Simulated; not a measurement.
# AgOF: what a guessed cell relaxes into, part 2 of 3

The task: take a trial cell of AgOF to zero force and stress.

DFT PBE, scalar-relativistic, plane waves, PAW. The steps go on from the part before.

### 4 A loose first relaxation

input.yaml

```yaml
crystal:
  lattice:
    - [3.11748424, 0.0, 0.0]
    - [-1.55770444, 2.70042015, 0.0]
    - [0.0, 0.0, 19.0]
  atoms:
    - { symbol: Ag, position: [0.995626, 0.995626, 0.49715789], spin: 1.0 }
    - { symbol: O, position: [0.9971715, 0.0192955, 0.61233942] }
    - { symbol: F, position: [0.0192955, 0.9971715, 0.38766058] }
  periodic: [true, true, false]
basis:
  ecutwfc: 420
kpoints:
  mp_grid: { grid: [6, 6, 1] }
hamiltonian:
  xc: pbe
scf:
  occupations: { method: gaussian, width: 0.1 }
  lower_state_search: "off"
output:
  forces: true
  stress: true
  eigenvalues: true
  populations: true
magnetization:
  spin_polarized: true
relax:
  adjacent_minimum: "off"
  f_tol: 0.04
  max_steps: 70
  cell: { stress_2d_tol: 0.16 }
```

On the command line:

```bash
$ dft run input.yaml --threads 1 --pin off --max-ram 2560MiB --backend cpu --events-out ev --progress --plain --runs-dir out
```

The program printed:

```text
Warning: crystal.periodic: the lattice vector that does not repeat stood 0.000° off the slab's normal, 19.000 Å along it as the deck builds it. The run solves the slab on a vector along the normal, 32.338 Å long, with every atom where it was (on the deck's vector they left 14.73 Å outside them, and the widest stretch free of ions among them is 2.19 Å). A fractional position that the run reports is one of the run's cell, which starts as this one, and not of the deck's: it goes into a deck with that cell's vectors. The slab on that cell runs as it stands in a deck that lists each atom with its symbol and moment, types crystal.periodic and leaves out crystal.checkpoint, crystal.saddle_side, crystal.structure_sha256, crystal.space_group, crystal.setting, crystal.reduce_to_primitive, crystal.supercell, crystal.defects and each atom's wyckoff. Where those keys changed the vectors of the plane, lay the indices of each lattice_plane and lattice_line anew on these rows. Along the normal they count this vector already. An outside_sphere can name other atoms there (type this run's as sites). In the order of the run's atom list the slab is: crystal.lattice: [[3.11748424, 0.0, 0.0], [-1.55770444, 2.70042015, 0.0], [0.0, -0.0, 32.33779592]]; position: [0.995626, 0.995626, 0.2921040114597891]; position: [0.9971715, 0.0192955, 0.35977866298563743]; position: [0.019295500000000132, 0.9971715, 0.22776911074030926];
Warning: RAYON_NUM_THREADS=1 ignored (pool sized by the plan → 1); use --threads N
crystal.periodic: the lattice vector that does not repeat stood 0.000° off the slab's normal, 19.000 Å along it as the deck builds it. The run solves the slab on a vector along the normal, 32.338 Å long, with every atom where it was (on the deck's vector they left 14.73 Å outside them, and the widest stretch free of ions among them is 2.19 Å). A fractional position that the run reports is one of the run's cell, which starts as this one, and not of the deck's: it goes into a deck with that cell's vectors. The slab on that cell runs as it stands in a deck that lists each atom with its symbol and moment, types crystal.periodic and leaves out crystal.checkpoint, crystal.saddle_side, crystal.structure_sha256, crystal.space_group, crystal.setting, crystal.reduce_to_primitive, crystal.supercell, crystal.defects and each atom's wyckoff. Where those keys changed the vectors of the plane, lay the indices of each lattice_plane and lattice_line anew on these rows. Along the normal they count this vector already. An outside_sphere can name other atoms there (type this run's as sites). In the order of the run's atom list the slab is: crystal.lattice: [[3.11748424, 0.0, 0.0], [-1.55770444, 2.70042015, 0.0], [0.0, -0.0, 32.33779592]]; position: [0.995626, 0.995626, 0.2921040114597891]; position: [0.9971715, 0.0192955, 0.35977866298563743]; position: [0.019295500000000132, 0.9971715, 0.22776911074030926];
Engine: dft, aarch64-unknown-linux-gnu
Pseudopotentials: kind: paw
Pseudopotential: Ag, paw, valence charge 19, recommended cutoff 420 eV (normal), Ag.paw
Pseudopotential: O, paw, valence charge 6, recommended cutoff 420 eV (normal), O.paw
Pseudopotential: F, paw, valence charge 7, recommended cutoff 420 eV (normal), F.paw
Functional definition: PBE
  parameter kappa = 0.804
  parameter beta = 0.06672455060314922
  exchange = pbe_x(kappa = kappa, mu = beta*pi^2/3)
  correlation = pbe_c(beta = beta)
Crystal: 3 atoms, lattice volume = 272.236 Å³
Basis set: ecut = 420 eV, 5265 PW (Γ), exchange–correlation on 48×48×450 points (8 copies of the dense FFT grid, shifted against one another)
Bands: 21, of which v1, the nominal top of the filled ones, is band 16 counted from 1 (15 counted from 0)
Symmetry: 1 space group operations
Space group: P1 (ITA 1), of the structure as read, at distance tolerance 6.5e-5 Å
Magnetic group: BNS 1.1 (UNI 1), of the structure as read, at distance tolerance 6.5e-5 Å
k-points: 20 of 36 (time reversal used)
Non-local potential: Ag, projectors of the file, l = 0: 3, l = 1: 2, l = 2: 2, l = 3: 1
Non-local potential: O, projectors of the file, l = 0: 2, l = 1: 2, l = 2: 1
Non-local potential: F, projectors of the file, l = 0: 2, l = 1: 2, l = 2: 1
PAW form: soft (Blöchl's): semilocal exchange-correlation on the pseudo side does not see the compensation charge
PAW one-centre angular grid: Ag, 590 points (default); XC on 64 Gauss nodes
PAW one-centre angular grid: O, 110 points (default); XC on 64 Gauss nodes
PAW one-centre angular grid: F, 110 points (default); XC on 64 Gauss nodes
Initial density: superposition of atomic densities (neutral atoms: chi_scale 0, normalization atom)
Starting moments: Σ|m| = 1 μB on 1 of 3 sites
Initial wavefunctions: pseudopotential atomic-orbital guess
Functional: x = pbe(κ = 0.804, μ = 0.2195149727645171), c = pbe(β = 0.06672455060314922)
SCF iter   1: F=—  HF=-8964.926497 eV  |F-HF|=—  |Δ(HF+E_count)|=         —  Δρ=5.27e-2 (↑5.27e-2 ↓5.03e-2)  dr2=6.68e1  dr2_m=1.60e-2  M=1.055 μB ∫|m|=1.059 μB  β_m=1.00  ethr=3.10e-3  ⟨swp⟩=9.0  Hψ=4975  notcnv=0
preconditioner: auto → LDOS  [metal: Δε(μ)=0.017 eV  Ē_g=11.888 eV  σ=0.100 eV  W_gap=0.09  n_scr=18 (ndim 8)  ℏωp=11.0 eV  f_vac=0.785  D(μ)=4.23/eV (n_scr^D=16)]
spin=Collinear: LDOS preconditioning applied to the charge; magnetization (m = ρ↑ − ρ↓) channel mixes plain (no charge-response kernel on spin).
SCF iter   2: F=—  HF=-8961.585238 eV  |F-HF|=—  |Δ(HF+E_count)|=    3.34e0  Δρ=4.29e-2 (↑4.29e-2 ↓3.38e-2)  dr2=3.63e1  dr2_m=8.60e-2  M=1.055 μB ∫|m|=1.059 μB  β_m=0.30  ethr=3.10e-3  ⟨swp⟩=3.8  Hψ=1836  notcnv=0  defer=14
SCF iter   3: F=—  HF=-8959.394620 eV  |F-HF|=—  |Δ(HF+E_count)|=    2.19e0  Δρ=3.18e-2 (↑2.14e-2 ↓3.18e-2)  dr2=1.56e1  dr2_m=5.87e-1  M=0.327 μB ∫|m|=0.360 μB  β_m=0.30  ethr=3.10e-3  ⟨swp⟩=5.5  Hψ=2613  notcnv=0  defer=15
SCF iter   4: F=—  HF=-8959.015521 eV  |F-HF|=—  |Δ(HF+E_count)|=   3.79e-1  Δρ=2.04e-2 (↑1.18e-2 ↓2.04e-2)  dr2=2.21e0  dr2_m=3.88e-1  M=0.779 μB ∫|m|=0.784 μB  β_m=0.30  ethr=3.10e-3  ⟨swp⟩=4.5  Hψ=1620  notcnv=0  defer=9
SCF iter   5: F=—  HF=-8959.489887 eV  |F-HF|=—  |Δ(HF+E_count)|=   4.74e-1  Δρ=3.24e-2 (↑2.82e-2 ↓3.24e-2)  dr2=4.24e1  dr2_m=1.23e-1  M=0.737 μB ∫|m|=0.745 μB  β_m=0.30  ethr=3.10e-3  ⟨swp⟩=4.3  Hψ=1659  notcnv=0  defer=5
SCF iter   6: F=—  HF=-8959.861028 eV  |F-HF|=—  |Δ(HF+E_count)|=   3.71e-1  Δρ=4.87e-2 (↑3.14e-2 ↓4.87e-2)  dr2=7.51e1  dr2_m=2.72e-1  M=0.797 μB ∫|m|=0.816 μB  β_m=0.30  ethr=3.10e-3  ⟨swp⟩=1.9  Hψ=1141  notcnv=0
SCF iter   7: F=—  HF=-8959.546706 eV  |F-HF|=—  |Δ(HF+E_count)|=   3.14e-1  Δρ=4.50e-2 (↑2.63e-2 ↓4.50e-2)  dr2=5.27e1  dr2_m=5.28e-1  M=1.253 μB ∫|m|=1.267 μB  β_m=0.30  ethr=3.10e-3  ⟨swp⟩=2.9  Hψ=1234  notcnv=0
Mixer restart at iter 7: flushing history
spin-set hold released at iteration 7 (site moments contracting): the magnetisation degrees of freedom join the quasi-Newton model from the next iteration; the mixer history was flushed
SCF iter   8: F=—  HF=-8959.432303 eV  |F-HF|=—  |Δ(HF+E_count)|=   1.14e-1  Δρ=3.91e-2 (↑2.21e-2 ↓3.91e-2)  dr2=3.01e1  dr2_m=9.64e-1  M=1.877 μB ∫|m|=1.891 μB  β_m=0.22  ethr=3.10e-3  ⟨swp⟩=2.6  Hψ=1346  notcnv=0
SCF iter   9: F=—  HF=-8959.615186 eV  |F-HF|=—  |Δ(HF+E_count)|=   1.83e-1  Δρ=2.94e-2 (↑2.13e-2 ↓2.94e-2)  dr2=2.35e1  dr2_m=2.36e-1  M=2.000 μB ∫|m|=2.088 μB  β_m=0.29  ethr=3.10e-3  ⟨swp⟩=2.1  Hψ=1140  notcnv=0
SCF iter  10: F=—  HF=-8959.154789 eV  |F-HF|=—  |Δ(HF+E_count)|=   4.60e-1  Δρ=2.95e-2 (↑2.95e-2 ↓9.10e-3)  dr2=9.58e0  dr2_m=5.14e-1  M=2.000 μB ∫|m|=2.220 μB  β_m=0.53  ethr=3.10e-3  ⟨swp⟩=3.7  Hψ=1806  notcnv=0  defer=7
SCF iter  11: F=—  HF=-8959.070652 eV  |F-HF|=—  |Δ(HF+E_count)|=   8.41e-2  Δρ=3.23e-2 (↑2.46e-2 ↓3.23e-2)  dr2=1.46e0  dr2_m=1.97e0  M=2.000 μB ∫|m|=2.215 μB  β_m=0.17  ethr=3.10e-3  ⟨swp⟩=2.9  Hψ=1288  notcnv=0  defer=8
SCF iter  12: F=—  HF=-8959.386395 eV  |F-HF|=—  |Δ(HF+E_count)|=   3.16e-1  Δρ=3.59e-2 (↑1.72e-2 ↓3.59e-2)  dr2=4.37e0  dr2_m=1.61e0  M=2.000 μB ∫|m|=2.172 μB  β_m=0.84  ethr=3.10e-3  ⟨swp⟩=2.2  Hψ=1326  notcnv=0  defer=17
SCF iter  13: F=—  HF=-8959.828421 eV  |F-HF|=—  |Δ(HF+E_count)|=   4.42e-1  Δρ=2.34e-2 (↑4.09e-3 ↓2.34e-2)  dr2=5.13e0  dr2_m=4.50e-1  M=2.000 μB ∫|m|=2.108 μB  β_m=0.92  ethr=3.10e-3  ⟨swp⟩=3.1  Hψ=1406  notcnv=0  defer=20
SCF iter  14: F=—  HF=-8959.781976 eV  |F-HF|=—  |Δ(HF+E_count)|=   4.64e-2  Δρ=1.48e-2 (↑1.05e-2 ↓1.48e-2)  dr2=4.24e0  dr2_m=1.95e-1  M=2.000 μB ∫|m|=2.057 μB  β_m=0.96  ethr=3.10e-3  ⟨swp⟩=2.7  Hψ=1422  notcnv=0  defer=26
SCF iter  15: F=—  HF=-8959.733774 eV  |F-HF|=—  |Δ(HF+E_count)|=   4.82e-2  Δρ=1.28e-2 (↑1.28e-2 ↓1.18e-2)  dr2=3.10e0  dr2_m=2.04e-1  M=1.940 μB ∫|m|=2.029 μB  β_m=0.92  ethr=3.10e-3  ⟨swp⟩=1.7  Hψ=1074  notcnv=0  defer=23
SCF iter  16: F=—  HF=-8959.853459 eV  |F-HF|=—  |Δ(HF+E_count)|=   1.20e-1  Δρ=1.46e-2 (↑3.94e-3 ↓1.46e-2)  dr2=3.40e0  dr2_m=8.91e-2  M=2.000 μB ∫|m|=2.071 μB  β_m=0.96  ethr=3.10e-3  ⟨swp⟩=2.2  Hψ=1212  notcnv=0  defer=24
SCF iter  17: F=—  HF=-8959.787449 eV  |F-HF|=—  |Δ(HF+E_count)|=   6.60e-2  Δρ=1.47e-2 (↑4.46e-4 ↓1.47e-2)  dr2=2.59e0  dr2_m=1.30e-1  M=2.000 μB ∫|m|=2.084 μB  β_m=0.74  ethr=3.10e-3  ⟨swp⟩=1.5  Hψ=1121  notcnv=0  defer=23
SCF iter  18: F=—  HF=-8959.754192 eV  |F-HF|=—  |Δ(HF+E_count)|=   3.33e-2  Δρ=1.25e-2 (↑4.89e-4 ↓1.25e-2)  dr2=1.88e0  dr2_m=9.31e-2  M=2.000 μB ∫|m|=2.083 μB  β_m=0.65  ethr=3.10e-3  ⟨swp⟩=1.3  Hψ=927  notcnv=0  defer=23
SCF iter  19: F=—  HF=-8959.730384 eV  |F-HF|=—  |Δ(HF+E_count)|=   2.38e-2  Δρ=1.10e-2 (↑1.53e-3 ↓1.10e-2)  dr2=1.13e0  dr2_m=9.36e-2  M=2.000 μB ∫|m|=2.093 μB  β_m=0.80  ethr=3.10e-3  ⟨swp⟩=2.5  Hψ=995  notcnv=0  defer=23
SCF iter  20: F=—  HF=-8959.718037 eV  |F-HF|=—  |Δ(HF+E_count)|=   1.23e-2  Δρ=2.60e-3 (↑5.79e-4 ↓2.60e-3)  dr2=7.39e-2  dr2_m=5.76e-3  M=2.000 μB ∫|m|=2.088 μB  β_m=0.90  ethr=3.10e-3  ⟨swp⟩=1.7  Hψ=1211  notcnv=0  defer=17
SCF iter  21: F=—  HF=-8959.718065 eV  |F-HF|=—  |Δ(HF+E_count)|=   2.81e-5  Δρ=2.57e-3 (↑1.59e-4 ↓2.57e-3)  dr2=6.73e-2  dr2_m=4.46e-3  M=2.000 μB ∫|m|=2.090 μB  β_m=0.66  ethr=2.31e-4  ⟨swp⟩=1.6  Hψ=902  notcnv=0  defer=17
SCF iter  22: F=—  HF=-8959.717214 eV  |F-HF|=—  |Δ(HF+E_count)|=   8.51e-4  Δρ=3.64e-4 (↑4.82e-5 ↓3.64e-4)  dr2=9.27e-4  dr2_m=8.60e-5  M=2.000 μB ∫|m|=2.090 μB  β_m=0.56  ethr=2.10e-4  ⟨swp⟩=1.1  Hψ=832  notcnv=0  defer=17
SCF iter  23: F=—  HF=-8959.717284 eV  |F-HF|=—  |Δ(HF+E_count)|=   7.02e-5  Δρ=8.98e-5 (↑4.83e-5 ↓8.98e-5)  dr2=4.10e-5  dr2_m=7.91e-6  M=2.000 μB ∫|m|=2.091 μB  β_m=0.78  ethr=2.90e-6  ⟨swp⟩=2.3  Hψ=1251  notcnv=0  defer=17
SCF iter  24: F=—  HF=-8959.717634 eV  |F-HF|=—  |Δ(HF+E_count)|=   3.50e-4  Δρ=5.28e-5 (↑2.36e-5 ↓5.28e-5)  dr2=1.69e-5  dr2_m=2.37e-6  M=2.000 μB ∫|m|=2.092 μB  β_m=0.84  ethr=1.28e-7  ⟨swp⟩=2.6  Hψ=1444  notcnv=0  defer=17
SCF iter  25: F=—  HF=-8959.717636 eV  |F-HF|=—  |Δ(HF+E_count)|=   2.33e-6  Δρ=3.14e-5 (↑1.25e-5 ↓3.14e-5)  dr2=4.22e-6  dr2_m=6.95e-7  M=2.000 μB ∫|m|=2.092 μB  β_m=0.86  ethr=5.29e-8  ⟨swp⟩=2.3  Hψ=1218  notcnv=0  defer=17
SCF iter  26: F=—  HF=-8959.717637 eV  |F-HF|=—  |Δ(HF+E_count)|=   8.64e-7  Δρ=8.17e-6 (↑4.30e-6 ↓8.17e-6)  dr2=2.93e-7  dr2_m=6.02e-8  M=2.000 μB ∫|m|=2.092 μB  β_m=0.88  ethr=1.32e-8  ⟨swp⟩=2.6  Hψ=1307  notcnv=0  defer=17
iter 27 did not close the SCF: its close was put off until two iterations running show no level that it waits for move by more than its bar (scf_convergence_deferred on its scf_iter line)
SCF iter  27: F=-8959.717637 eV  HF=-8959.717637 eV  |F-HF|=3.37e-8  |Δ(HF+E_count)|=   1.47e-7  Δρ=1.69e-6 (↑1.03e-6 ↓1.69e-6)  dr2=1.11e-8  dr2_m=3.73e-9  M=2.000 μB ∫|m|=2.092 μB  β_m=0.94  ethr=3.13e-10  ⟨swp⟩=13.2  Hψ=6204  notcnv=0
SCF iter  28: F=-8959.717637 eV  HF=-8959.717637 eV  |F-HF|=4.59e-9  |Δ(HF+E_count)|=   3.75e-8  Δρ=4.14e-7 (↑3.33e-7 ↓4.14e-7)  dr2=6.61e-10  dr2_m=8.75e-11  M=2.000 μB ∫|m|=2.092 μB  ethr=3.47e-11  ⟨swp⟩=4.7  Hψ=3429  notcnv=0
SCF 1 converged in 28 iterations: F = -8959.717637 eV  dr2 = 6.61e-10
relax step   1: F+E_penalty+E_count = -8959.71763713 eV  Δ(F+E_penalty+E_count) = +0.000e0 eV  max|allowed force component| = 1.713e0 eV/Å  Δτ_max = 0.0000 Å  P = -1.720 N/m  Ω = 272.236 Å³  fix = [c, alpha, beta]  reactions: c +0.000 N/m; alpha +0.000, beta +0.000 N/m/rad  (28 SCF iters, dr2 threshold 1.00e-7 eV, accepted)
[... from here on, the SCF cycles and remarks between the steps are left out, and one step in 5 is shown ...]
relax step   2: F+E_penalty+E_count = -8960.15619555 eV  Δ(F+E_penalty+E_count) = -4.386e-1 eV  max|allowed force component| = 9.939e-1 eV/Å  Δτ_max = 0.1604 Å  P = -0.266 N/m  Ω = 261.468 Å³  energy of the carried Pulay correction = +6.880e-3 eV  fix = [c, alpha, beta]  reactions: c +0.000 N/m; alpha -0.000, beta -0.000 N/m/rad  (14 SCF iters, dr2 threshold 3.00e-7 eV, accepted)
relax step   5: F+E_penalty+E_count = -8960.25801799 eV  Δ(F+E_penalty+E_count) = -8.381e-3 eV  max|allowed force component| = 4.421e-2 eV/Å  Δτ_max = 0.1000 Å  P = +0.292 N/m  Ω = 261.336 Å³  energy of the carried Pulay correction = +6.966e-3 eV  fix = [c, alpha, beta]  reactions: c +0.000 N/m; alpha +0.000, beta +0.000 N/m/rad  (11 SCF iters, dr2 threshold 3.00e-7 eV, accepted)
relax step  10: F+E_penalty+E_count = -8960.57085879 eV  Δ(F+E_penalty+E_count) = -1.261e-1 eV  max|allowed force component| = 1.157e0 eV/Å  Δτ_max = 0.1953 Å  P = -0.522 N/m  Ω = 272.389 Å³  energy of the carried Pulay correction = -9.561e-5 eV  fix = [c, alpha, beta]  reactions: c +0.000 N/m; alpha -0.000, beta +0.000 N/m/rad  (12 SCF iters, dr2 threshold 3.00e-7 eV, accepted)
relax step  15: F+E_penalty+E_count = -8961.64169418 eV  Δ(F+E_penalty+E_count) = -1.664e-1 eV  max|allowed force component| = 6.991e-1 eV/Å  Δτ_max = 0.1906 Å  P = +4.452 N/m  Ω = 281.557 Å³  energy of the carried Pulay correction = -5.739e-3 eV  fix = [c, alpha, beta]  reactions: c -0.000 N/m; alpha +0.000, beta -0.000 N/m/rad  (16 SCF iters, dr2 threshold 3.00e-7 eV, accepted)
relax step  20: F+E_penalty+E_count = -8961.87555269 eV  Δ(F+E_penalty+E_count) = -3.744e-4 eV  max|allowed force component| = 2.543e-2 eV/Å  Δτ_max = 0.0089 Å  P = +0.098 N/m  Ω = 304.384 Å³  energy of the carried Pulay correction = -1.901e-2 eV  fix = [c, alpha, beta]  reactions: c +0.000 N/m; alpha +0.000, beta +0.000 N/m/rad  (8 SCF iters, dr2 threshold 2.38e-7 eV, accepted)
relax step  24: F+E_penalty+E_count = -8961.92308452 eV  Δ(F+E_penalty+E_count) = -5.727e-3 eV  max|allowed force component| = 7.080e-3 eV/Å  Δτ_max = 0.0000 Å  P = +0.016 N/m  Ω = 312.969 Å³  fix = [c, alpha, beta]  reactions: c +0.000 N/m; alpha +0.000, beta +0.000 N/m/rad  stress off target by 1.78e-2 N/m on what of the cell is left free  SCF on the basis re-selected at this cell (its energy is not comparable with the rows above)  (10 SCF iters)
[... 1 line left out ...]
SCF converged after 10 iterations
an eigenvalue changed by more than its tolerance at an iteration that met the thresholds in force, so the SCF went on 2 times, its first undamped step at iteration 9: the last check found none over its tolerance
Magnetization: 1.9993 μB (16.9996 up, 15.0004 down)
Absolute magnetization: 2.0662 μB (∫|ρ↑−ρ↓|, with the PAW one-centre terms)
Spin contamination: 0.0085 ħ² per cell (⟨S²⟩ above its minimum at these occupations)
Per-site moments (μB) at R_I (Å): [(0.6795048900164357, 0.8987205787386175), (1.0074160932808283, 0.8987205787386175), (0.21689242384259846, 0.9249725238503319)]
Free energy (F): -8961.923085 eV
Harris-Foulkes:  -8961.923085 eV  (|F-HF|=1.46e-11)
Internal energy: -8961.922920 eV  (E = F + TS)
E sigma→0 (E₀):  -8961.923002 eV
Entropy (-TS):   -0.000165 eV (-0.055 meV/atom)
Fermi energy:    -7.386492 eV
--- Per-component energies (eV) ---
  E_band       = -891.800874
  E_kinetic    = 897.717696
  E_local      = -71963.061117  (includes V_loc(G=0)·N_el)
  E_nonlocal   = 203.835546
  E_hartree    = 35452.165790
  E_xc         = -334.330668
  E_vxc        = -425.724999  (∫ρ·V_xc dr)
  E_paw        = -4257.962991  (= ΣΔE_a)
  E_vpaw       = -508.904059  (= ΣTr[D̂ρ^β])
  E_aug_tail   = 0.004590  (compensation charges beyond the density's cutoff)
  E_ewald      = 31039.708234
  E_smearing   = -0.000165  (= −TS)
  E_closure    = 0.000000  (closes the sum)
  Σ components = -8961.923085   (vs F -8961.923085, Δ=0.00e0)
--- Forces (eV/Å), atoms counted from 1 ---
  atom   1  Ag    -0.00008167     0.00022047    -0.00407190
  atom   2  O      0.00003425    -0.00022023    -0.00300764
  atom   3  F      0.00004742    -0.00000024     0.00708095
  max |Σ_I F_I| component: 1.41e-6 eV/Å
--- 2D stress c σ (N/m, compression-positive) ---
        0.013238       0.000181       0.000000
        0.000181       0.017820      -0.000000
        0.000000      -0.000000       0.000000
  P = ½ c Tr σ = 0.0155 N/m
--- Band table (eV; the first three rows and the last of 40) ---
  k-point 0 ↑: bands = ["-99.0633", "-62.5902", "-62.5901", "-62.3627", "-29.5328", "-25.4766", "-13.3291", "-13.3290", "-12.8382", "-10.8650", "-10.8647", "-10.2521", "-10.2519", "-10.2225", "-9.2249", "-7.5621", "-7.5619", "-3.7306", "-1.0453 (-1.0453°)", "-0.1708", "0.1709"]
  k-point 1 ↑: bands = ["-99.0630", "-62.5956", "-62.5915", "-62.3619", "-29.5037", "-25.4392", "-13.2323", "-13.1695", "-12.6160", "-11.4465", "-11.1879", "-10.3769", "-9.9942", "-9.9750", "-9.2299", "-8.0055", "-7.6686", "-2.9265", "-0.4854 (-0.4854°)", "0.3382", "0.6505"]
  k-point 2 ↑: bands = ["-99.0624", "-62.6065", "-62.5942", "-62.3605", "-29.4486", "-25.3564", "-13.0214", "-12.8974", "-12.4346", "-11.7342", "-11.2905", "-10.5193", "-10.0872", "-10.0063", "-9.6557", "-8.4164", "-7.7614", "-1.1231", "0.8922 (0.8921°)", "1.7756", "2.0708"]
  k-point 19 ↓: bands = ["-98.4253", "-61.9328", "-61.9159", "-61.8054", "-29.0296", "-23.5712", "-12.6815", "-12.0836", "-11.5723", "-10.5249", "-10.2766", "-10.2115", "-10.0861", "-9.8850", "-8.8857", "-7.1519", "-6.5163", "0.9627", "1.5724", "3.0118", "3.6154"]
  ° read free of the cell's end (the report's vacuum.weakly_bound_levels)
--- Relaxed structure (22 steps of the walk, 21 accepted, 2 SCFs on fresh bases) ---
  F+E_penalty+E_count = -8961.92308452 eV   max|allowed force component| = 7.080e-3 eV/Å   (the final SCF, on the basis selected at the relaxed cell)
  cell:  # Å, volume = 312.9693 Å³
    - [3.3431922328229953, -0.000664846581932102, -2.3610042877456527e-113]
    - [-1.6710592095722674, 2.895208144005573, 5.385221955081392e-113]
    - [-2.4490797369151694e-112, 5.036134275855466e-112, 32.33779592]
  atoms:
    - { symbol: Ag, position: [1.0040295064914702, 1.0040238004289133, 0.2945633807681572] }
    - { symbol: O, position: [0.6706949122968823, 0.337354902746636, 0.3258283239766522] }
    - { symbol: F, position: [0.33736858121164764, 0.6707142968244503, 0.25926008044092635] }
--- Löwdin populations: 3 sites ---
  site symbol       q [e]    m [muB]
     0     Ag     17.7543     0.6176
     1      O      6.5574     1.1655
     2      F      7.5645     0.2193
  spilling = 0.003867 (of n_electrons = 32.000000)
```

Run time: 24 min. Hardware: 1 thread of Arm Neoverse N1, shared host; peak memory 0.73 GiB.

Step by step:

```csv
step,energy from step 1 (eV/cell),largest force component (eV/Å),area (Å²)
1,0.0000,1.7132,8.419
2,-0.4386,0.9939,8.086
3,-0.3214,3.0119,8.060
4,-0.5320,0.2729,8.061
5,-0.5404,0.0442,8.081
6,-0.5548,0.2039,8.141
7,-0.5861,0.5409,8.217
8,-0.6396,0.8049,8.296
9,-0.7271,1.0235,8.368
10,-0.8532,1.1571,8.423
11,-1.0092,1.1434,8.463
12,-1.1855,1.2134,8.499
13,-1.4840,1.0682,8.502
14,-1.7577,1.1807,8.571
15,-1.9241,0.6991,8.707
16,-1.9257,0.8376,8.857
17,-2.0956,0.5797,9.198
18,-2.1313,0.2961,9.556
19,-2.1575,0.0617,9.416
20,-2.1579,0.0254,9.413
21,-2.1981,0.0283,9.413
22,-2.2009,0.0255,9.569
23,-2.1997,0.0074,9.678
24,-2.2054,0.0071,9.678
```

Step 1 is the start. The plane-wave basis is chosen anew at steps 21, 24, where the geometry repeats and the energy can jump. Not accepted: step 3. The program itself set the box along c to 32.3 Å, to cut off the images.

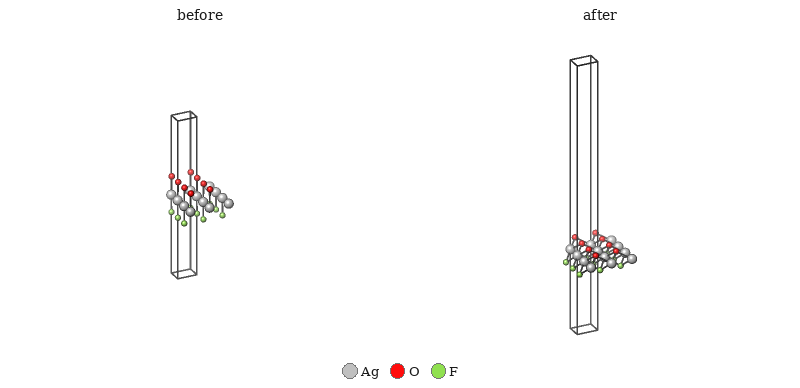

The sheet before (left) and after (right) the relaxation, at one scale.

```csv
,before,after
a (Å),3.117,3.343
b (Å),3.117,3.343
γ (°),120.0,120.0
area (Å²/atom),2.81,3.23
thickness between outermost nuclei (Å),4.27,2.15
shortest distance (Å),2.082,2.179
layer group,p1 (No. 1),p3m1 (No. 69)
```

Site by site:

```csv
atom,moment in the atom's sphere (μB),Löwdin electrons
Ag1,0.68,17.75
O2,1.01,6.56
F3,0.22,7.56
```

[end of part 2 of 3]
